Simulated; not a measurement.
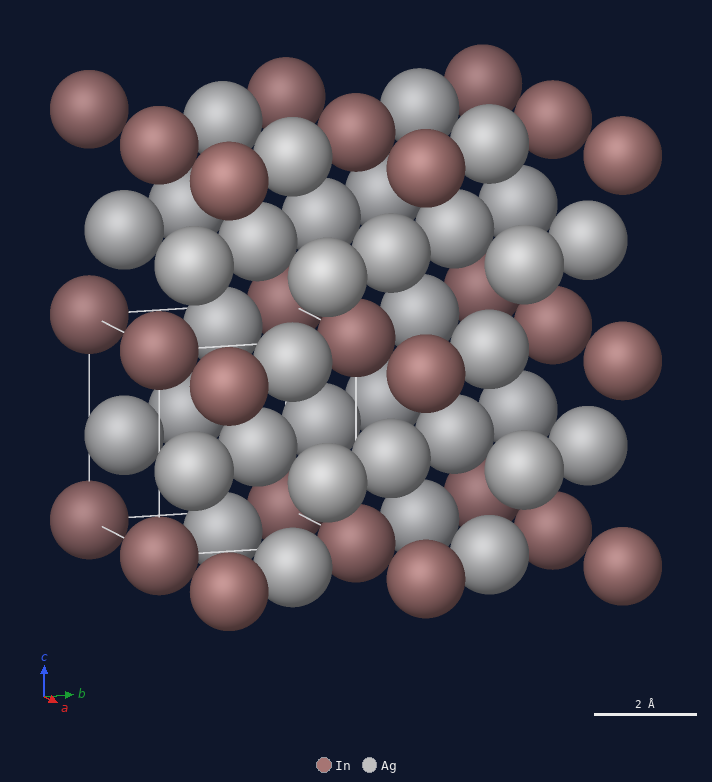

The input geometry (spheres-only view of the cell of the calculation, repeated 2 × 2 × 2, seen slightly off an axis). An atom can appear more than once, as a periodic image.

**Geometry relaxation of InAg$_{3}$ (part 1 of 2)**

- system: InAg$_{3}$ (Pm-3m, 4 atoms in the cell)
- method: DFT PBEsol, scalar-relativistic, plane waves, PAW, no spin polarisation

The structure derives from an entry of the Crystallography Open Database. It belongs to a series of runs on one base structure; here: relaxed at 6 GPa.

Log:
```
band count auto-derived: 43 (N_el = 70.0; filled up to band 35; 42 by the electrons, moments and atoms)
Engine: dft, aarch64-unknown-linux-gnu
Pseudopotentials: kind: paw
Pseudopotential: In, paw, valence charge 13, recommended cutoff 420 eV (normal), In.paw
Pseudopotential: Ag, paw, valence charge 19, recommended cutoff 420 eV (normal), Ag.paw
Functional definition: PBEsol
  exchange = pbesol_x
  correlation = pbesol_c
Crystal: 4 atoms, lattice volume = 69.676 Å³
Basis set: ecut = 420 eV, 1357 PW (Γ), exchange–correlation on 60×60×60 points (8 copies of the dense FFT grid, shifted against one another)
Bands: 43, of which v1, the nominal top of the filled ones, is band 35 counted from 1 (34 counted from 0)
Symmetry: 48 space group operations
Space group: Pm-3m (ITA 221), of the structure as read, at distance tolerance 4.1e-5 Å
k-points: 56 of 1000
Non-local potential: In, projectors of the file, l = 0: 2, l = 1: 2, l = 2: 2, l = 3: 2
Non-local potential: Ag, projectors of the file, l = 0: 3, l = 1: 2, l = 2: 2, l = 3: 1
PAW form: soft (Blöchl's): semilocal exchange-correlation on the pseudo side does not see the compensation charge
PAW frozen core: In, regenerated for the run's functional, and the local potential with it (the file was generated under x = pbe(κ = 0.804, μ = 0.2195149727645171), c = pbe(β = 0.06672455060314922))
PAW frozen core: Ag, regenerated for the run's functional, and the local potential with it (the file was generated under x = pbe(κ = 0.804, μ = 0.2195149727645171), c = pbe(β = 0.06672455060314922))
PAW one-centre angular grid: In, 590 points (default); XC on 64 Gauss nodes
PAW one-centre angular grid: Ag, 590 points (default); XC on 64 Gauss nodes
Initial density: superposition of atomic densities (neutral atoms: chi_scale 0, normalization atom), corrected by the library's trained network
Initial wavefunctions: pseudopotential atomic-orbital guess
Functional: x = pbesol(κ = 0.804, μ = 0.12345679012345678), c = pbesol(β = 0.046)
SCF iter   1: F=—  HF=-28092.444561 eV  |F-HF|=—  |Δ(HF+E_count)|=         —  Δρ=8.09e-3  dr2=4.02e-2  ethr=1.77e-3  ⟨swp⟩=6.4  Hψ=8485  notcnv=0  defer=28
preconditioner: auto → Kerker (q_TF=auto, 2.730 Å⁻¹)  [metal: Δε(μ)=0.153 eV  Ē_g=12.927 eV  σ=0.150 eV  W_gap=0.24  n_scr=26 (ndim 8)  ℏωp=30.2 eV  f_vac=0.000  D(μ)=1.06/eV (n_scr^D=6)]
SCF iter   2: F=—  HF=-28092.433785 eV  |F-HF|=—  |Δ(HF+E_count)|=   1.08e-2  Δρ=2.27e-3  dr2=2.94e-3  ethr=5.74e-5  ⟨swp⟩=2.3  Hψ=4089  notcnv=0  defer=24
SCF iter   3: F=—  HF=-28092.432902 eV  |F-HF|=—  |Δ(HF+E_count)|=   8.83e-4  Δρ=8.58e-4  dr2=3.30e-4  ethr=4.20e-6  ⟨swp⟩=2.1  Hψ=3170  notcnv=0  defer=24
SCF iter   4: F=—  HF=-28092.432827 eV  |F-HF|=—  |Δ(HF+E_count)|=   7.51e-5  Δρ=1.60e-4  dr2=2.82e-5  ethr=4.72e-7  ⟨swp⟩=2.7  Hψ=4220  notcnv=0  defer=24
SCF iter   5: F=—  HF=-28092.432835 eV  |F-HF|=—  |Δ(HF+E_count)|=   7.98e-6  Δρ=5.09e-5  dr2=3.68e-6  ethr=4.03e-8  ⟨swp⟩=2.1  Hψ=3176  notcnv=0  defer=24
SCF iter   6: F=—  HF=-28092.432834 eV  |F-HF|=—  |Δ(HF+E_count)|=   1.22e-6  Δρ=1.52e-5  dr2=1.92e-7  ethr=5.25e-9  ⟨swp⟩=2.2  Hψ=3212  notcnv=0  defer=24
SCF iter   7: F=-28092.432834 eV  HF=-28092.432834 eV  |F-HF|=1.12e-8  |Δ(HF+E_count)|=   5.93e-8  Δρ=4.12e-6  dr2=1.78e-8  ethr=1.43e-10  ⟨swp⟩=7.9  Hψ=9675  notcnv=0
SCF 1 converged in 7 iterations: F = -28092.432834 eV  dr2 = 1.78e-8
  greatest PAW one-centre occupation: 1.001 electrons in one spin orbital (limit 2), on the Ag atom at site 1 (counted from 0), in its partial waves of l = 0
relax step   1: F+E_penalty+E_count = -28092.43283382 eV  Δ(F+E_penalty+E_count) = +0.000e0 eV  max|allowed force component| = 7.021e-29 eV/Å  Δτ_max = 0.0000 Å  P = +2.003 GPa  Ω = 69.676 Å³  (7 SCF iters, dr2 threshold 1.00e-7 eV, accepted)
Crystal: 4 atoms, lattice volume = 64.014 Å³
Basis set: ecut = 420 eV, 1237 PW (Γ), exchange–correlation on 60×60×60 points (8 copies of the dense FFT grid, shifted against one another)
Initial density: handed on by an earlier stage of this run
Initial wavefunctions: those handed on with the density
iter 1 solved again at ethr=1.02e-4 eV; its pass at ethr=3.10e-3 eV (dr2=7.17e-2 eV) is discarded
SCF iter   1: F=—  HF=-28092.185230 eV  |F-HF|=—  |Δ(HF+E_count)|=         —  Δρ=9.65e-3  dr2=7.30e-2  ethr=1.02e-4  ⟨swp⟩=1.2  Hψ=10598  notcnv=0
preconditioner: auto → Kerker (q_TF=auto, 2.769 Å⁻¹)  [metal: Δε(μ)=0.044 eV  Ē_g=13.628 eV  σ=0.150 eV  W_gap=0.07  n_scr=26 (ndim 8)  ℏωp=31.5 eV  f_vac=0.000  D(μ)=0.97/eV (n_scr^D=6)]
SCF iter   2: F=—  HF=-28092.167541 eV  |F-HF|=—  |Δ(HF+E_count)|=   1.77e-2  Δρ=3.82e-3  dr2=1.04e-2  ethr=1.02e-4  ⟨swp⟩=2.1  Hψ=2968  notcnv=0
SCF iter   3: F=—  HF=-28092.164978 eV  |F-HF|=—  |Δ(HF+E_count)|=   2.56e-3  Δρ=1.63e-3  dr2=1.45e-3  ethr=1.49e-5  ⟨swp⟩=1.6  Hψ=2744  notcnv=0
SCF iter   4: F=—  HF=-28092.164715 eV  |F-HF|=—  |Δ(HF+E_count)|=   2.63e-4  Δρ=2.57e-4  dr2=4.46e-5  ethr=2.08e-6  ⟨swp⟩=2.5  Hψ=4035  notcnv=0
SCF iter   5: F=—  HF=-28092.164681 eV  |F-HF|=—  |Δ(HF+E_count)|=   3.43e-5  Δρ=6.80e-5  dr2=5.29e-6  ethr=6.37e-8  ⟨swp⟩=2.3  Hψ=3840  notcnv=0
SCF iter   6: F=-28092.164679 eV  HF=-28092.164679 eV  |F-HF|=1.03e-7  |Δ(HF+E_count)|=   1.50e-6  Δρ=1.60e-5  dr2=2.01e-7  ethr=5.71e-10  ⟨swp⟩=4.3  Hψ=10280  notcnv=0
SCF 2 converged in 6 iterations: F = -28092.164679 eV  dr2 = 2.01e-7
  greatest PAW one-centre occupation: 1.001 electrons in one spin orbital (limit 2), on the Ag atom at site 3 (counted from 0), in its partial waves of l = 0
relax step   2: F+E_penalty+E_count = -28092.16467900 eV  Δ(F+E_penalty+E_count) = +2.682e-1 eV  max|allowed force component| = 7.757e-30 eV/Å  Δτ_max = 0.0000 Å  P = +14.379 GPa  Ω = 64.014 Å³  energy of the carried Pulay correction = +1.850e-3 eV  (6 SCF iters, dr2 threshold 4.00e-7 eV, rejected (line search))
Crystal: 4 atoms, lattice volume = 67.741 Å³
iter 1 solved again at ethr=4.98e-5 eV; its pass at ethr=3.10e-3 eV (dr2=3.48e-2 eV) is discarded
SCF iter   1: F=—  HF=-28092.398800 eV  |F-HF|=—  |Δ(HF+E_count)|=         —  Δρ=6.44e-3  dr2=3.59e-2  ethr=4.98e-5  ⟨swp⟩=1.2  Hψ=10646  notcnv=0
preconditioner: auto → Kerker (q_TF=auto, 2.743 Å⁻¹)  [metal: Δε(μ)=0.037 eV  Ē_g=13.248 eV  σ=0.150 eV  W_gap=0.06  n_scr=26 (ndim 8)  ℏωp=30.6 eV  f_vac=0.000  D(μ)=1.02/eV (n_scr^D=6)]
SCF iter   2: F=—  HF=-28092.390191 eV  |F-HF|=—  |Δ(HF+E_count)|=   8.61e-3  Δρ=2.61e-3  dr2=5.35e-3  ethr=4.98e-5  ⟨swp⟩=2.1  Hψ=2987  notcnv=0
SCF iter   3: F=—  HF=-28092.388889 eV  |F-HF|=—  |Δ(HF+E_count)|=   1.30e-3  Δρ=1.13e-3  dr2=7.99e-4  ethr=7.65e-6  ⟨swp⟩=1.1  Hψ=2437  notcnv=0
SCF iter   4: F=—  HF=-28092.388751 eV  |F-HF|=—  |Δ(HF+E_count)|=   1.38e-4  Δρ=1.96e-4  dr2=2.57e-5  ethr=1.14e-6  ⟨swp⟩=2.3  Hψ=3664  notcnv=0
SCF iter   5: F=—  HF=-28092.388738 eV  |F-HF|=—  |Δ(HF+E_count)|=   1.34e-5  Δρ=5.79e-5  dr2=3.47e-6  ethr=3.68e-8  ⟨swp⟩=2.0  Hψ=3420  notcnv=0
SCF iter   6: F=—  HF=-28092.388741 eV  |F-HF|=—  |Δ(HF+E_count)|=   3.21e-6  Δρ=1.50e-5  dr2=1.81e-7  ethr=4.96e-9  ⟨swp⟩=2.0  Hψ=3335  notcnv=0
SCF iter   7: F=—  HF=-28092.388741 eV  |F-HF|=—  |Δ(HF+E_count)|=   4.15e-8  Δρ=2.45e-6  dr2=4.86e-9  ethr=2.58e-10  ⟨swp⟩=2.0  Hψ=3351  notcnv=0
SCF iter   8: F=—  HF=-28092.388741 eV  |F-HF|=—  |Δ(HF+E_count)|=  8.00e-10  Δρ=7.51e-7  dr2=4.17e-10  ethr=6.95e-12  ⟨swp⟩=2.1  Hψ=3651  notcnv=0
SCF iter   9: F=—  HF=-28092.388741 eV  |F-HF|=—  |Δ(HF+E_count)|=  1.16e-10  Δρ=2.06e-7  dr2=3.14e-11  ethr=1.00e-12  ⟨swp⟩=2.0  Hψ=3143  notcnv=0
SCF iter  10: F=-28092.388741 eV  HF=-28092.388741 eV  |F-HF|=3.64e-12  |Δ(HF+E_count)|=  7.28e-12  Δρ=4.84e-8  dr2=1.04e-12  ethr=1.00e-12  ⟨swp⟩=5.1  Hψ=8946  notcnv=0
SCF 3 converged in 10 iterations: F = -28092.388741 eV  dr2 = 1.04e-12
relax step   3: F+E_penalty+E_count = -28092.38874075 eV  Δ(F+E_penalty+E_count) = +4.409e-2 eV  max|allowed force component| = 1.956e-29 eV/Å  Δτ_max = 0.0000 Å  P = +5.509 GPa  Ω = 67.741 Å³  energy of the carried Pulay correction = +6.150e-4 eV  (10 SCF iters, accepted)
Crystal: 4 atoms, lattice volume = 67.478 Å³
iter 1 solved again at ethr=1.91e-7 eV; its pass at ethr=3.10e-3 eV (dr2=1.33e-4 eV) is discarded
SCF iter   1: F=—  HF=-28092.379419 eV  |F-HF|=—  |Δ(HF+E_count)|=         —  Δρ=4.46e-4  dr2=1.68e-4  ethr=1.91e-7  ⟨swp⟩=2.0  Hψ=9815  notcnv=0
preconditioner: auto → Kerker (q_TF=auto, 2.745 Å⁻¹)  [metal: Δε(μ)=0.129 eV  Ē_g=13.244 eV  σ=0.150 eV  W_gap=0.20  n_scr=26 (ndim 8)  ℏωp=30.7 eV  f_vac=0.000  D(μ)=1.02/eV (n_scr^D=6)]
SCF iter   2: F=—  HF=-28092.379380 eV  |F-HF|=—  |Δ(HF+E_count)|=   3.97e-5  Δρ=1.75e-4  dr2=2.32e-5  ethr=1.91e-7  ⟨swp⟩=2.0  Hψ=3126  notcnv=0
SCF iter   3: F=—  HF=-28092.379374 eV  |F-HF|=—  |Δ(HF+E_count)|=   5.84e-6  Δρ=7.60e-5  dr2=3.65e-6  ethr=3.31e-8  ⟨swp⟩=1.1  Hψ=2414  notcnv=0
SCF iter   4: F=-28092.379373 eV  HF=-28092.379373 eV  |F-HF|=6.30e-8  |Δ(HF+E_count)|=   6.87e-7  Δρ=1.43e-5  dr2=1.25e-7  ethr=5.71e-10  ⟨swp⟩=3.5  Hψ=9539  notcnv=0
SCF 4 converged in 4 iterations: F = -28092.379373 eV  dr2 = 1.25e-7
relax step   4: F+E_penalty+E_count = -28092.37937318 eV  Δ(F+E_penalty+E_count) = +9.368e-3 eV  max|allowed force component| = 1.811e-29 eV/Å  Δτ_max = 0.0000 Å  P = +6.036 GPa  Ω = 67.478 Å³  energy of the carried Pulay correction = +6.998e-4 eV  (4 SCF iters, dr2 threshold 4.00e-7 eV, accepted)
Crystal: 4 atoms, lattice volume = 67.496 Å³
iter 1 solved again at ethr=1.07e-9 eV; its pass at ethr=3.10e-3 eV (dr2=7.52e-7 eV) is discarded
SCF iter   1: F=—  HF=-28092.380029 eV  |F-HF|=—  |Δ(HF+E_count)|=         —  Δρ=3.87e-5  dr2=9.82e-7  ethr=1.07e-9  ⟨swp⟩=2.0  Hψ=9829  notcnv=0
preconditioner: auto → Kerker (q_TF=auto, 2.745 Å⁻¹)  [metal: Δε(μ)=0.130 eV  Ē_g=13.245 eV  σ=0.150 eV  W_gap=0.21  n_scr=26 (ndim 8)  ℏωp=30.7 eV  f_vac=0.000  D(μ)=1.02/eV (n_scr^D=6)]
SCF iter   2: F=—  HF=-28092.380029 eV  |F-HF|=—  |Δ(HF+E_count)|=   3.22e-7  Δρ=1.27e-5  dr2=9.09e-8  ethr=1.07e-9  ⟨swp⟩=2.0  Hψ=3254  notcnv=0
SCF iter   3: F=—  HF=-28092.380029 eV  |F-HF|=—  |Δ(HF+E_count)|=   2.35e-8  Δρ=5.10e-6  dr2=1.25e-8  ethr=1.30e-10  ⟨swp⟩=2.3  Hψ=3057  notcnv=0
SCF iter   4: F=-28092.380029 eV  HF=-28092.380029 eV  |F-HF|=9.31e-10  |Δ(HF+E_count)|=   1.34e-9  Δρ=1.06e-6  dr2=1.31e-9  ethr=4.69e-12  ⟨swp⟩=4.0  Hψ=7564  notcnv=0
SCF 5 converged in 4 iterations: F = -28092.380029 eV  dr2 = 1.31e-9
relax step   5: F+E_penalty+E_count = -28092.38002935 eV  Δ(F+E_penalty+E_count) = -6.562e-4 eV  max|allowed force component| = 2.077e-29 eV/Å  Δτ_max = 0.0000 Å  P = +6.001 GPa  Ω = 67.496 Å³  energy of the carried Pulay correction = +6.941e-4 eV  (4 SCF iters, dr2 threshold 3.28e-9 eV, accepted)
Initial wavefunctions: pseudopotential atomic-orbital guess (no wavefunctions were taken with the density)
iter 1 solved again at ethr=6.46e-9 eV; its pass at ethr=3.10e-3 eV (dr2=4.52e-6 eV) is discarded
SCF iter   1: F=—  HF=-28092.379271 eV  |F-HF|=—  |Δ(HF+E_count)|=         —  Δρ=7.44e-5  dr2=6.65e-7  ethr=6.46e-9  ⟨swp⟩=4.0  Hψ=15206  notcnv=0
preconditioner: auto → Kerker (q_TF=auto, 2.745 Å⁻¹)  [metal: Δε(μ)=0.130 eV  Ē_g=13.245 eV  σ=0.150 eV  W_gap=0.20  n_scr=26 (ndim 8)  ℏωp=30.7 eV  f_vac=0.000  D(μ)=1.02/eV (n_scr^D=6)]
SCF iter   2: F=—  HF=-28092.379271 eV  |F-HF|=—  |Δ(HF+E_count)|=   3.54e-7  Δρ=3.65e-5  dr2=1.57e-7  ethr=9.50e-10  ⟨swp⟩=2.4  Hψ=4490  notcnv=0
SCF iter   3: F=—  HF=-28092.379271 eV  |F-HF|=—  |Δ(HF+E_count)|=   7.04e-8  Δρ=9.57e-6  dr2=1.35e-8  ethr=2.25e-10  ⟨swp⟩=2.8  Hψ=4315  notcnv=0
SCF iter   4: F=—  HF=-28092.379271 eV  |F-HF|=—  |Δ(HF+E_count)|=   3.87e-9  Δρ=8.57e-7  dr2=2.72e-10  ethr=1.93e-11  ⟨swp⟩=2.4  Hψ=3793  notcnv=0
SCF iter   5: F=—  HF=-28092.379271 eV  |F-HF|=—  |Δ(HF+E_count)|=  1.82e-11  Δρ=2.69e-7  dr2=4.58e-11  ethr=1.00e-12  ⟨swp⟩=1.1  Hψ=2414  notcnv=0
SCF iter   6: F=-28092.379271 eV  HF=-28092.379271 eV  |F-HF|=0.00e0  |Δ(HF+E_count)|=  3.64e-12  Δρ=7.22e-8  dr2=4.53e-12  ethr=1.00e-12  ⟨swp⟩=4.2  Hψ=10325  notcnv=0
SCF 6 converged in 6 iterations: F = -28092.379271 eV  dr2 = 4.53e-12
relax step   6: F+E_penalty+E_count = -28092.37927140 eV  Δ(F+E_penalty+E_count) = +7.580e-4 eV  max|allowed force component| = 2.284e-29 eV/Å  Δτ_max = 0.0000 Å  P = +6.008 GPa  Ω = 67.496 Å³  stress off target by 8.11e-3 GPa  SCF on the basis re-selected at this cell (its energy is not comparable with the rows above)  (6 SCF iters)
```

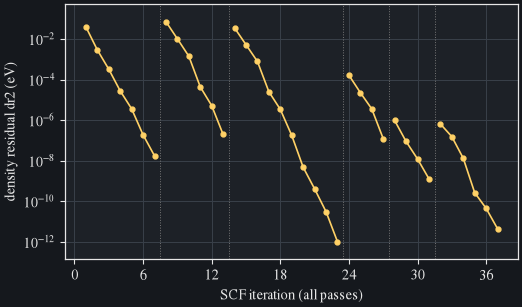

Convergence of the self-consistent field: density residual dr2 against the SCF iteration. The dotted lines part the SCF passes of the relaxation: geometry steps, rejected trials and re-solves on a re-selected basis. The 6 passes take 4 to 10 iterations each, 37 in all.

The PBEsol cell relaxation behind this (4 atoms in its input) took 57 s of wall time on one thread of Arm Neoverse V1, with a peak memory of 0.42 GiB. Launch command: `dft run input.yaml --threads 1 --pin off --max-ram 3072MiB --backend cpu --events-out ev --progress --plain --runs-dir out`. The host was shared with other jobs. The program was a development build.
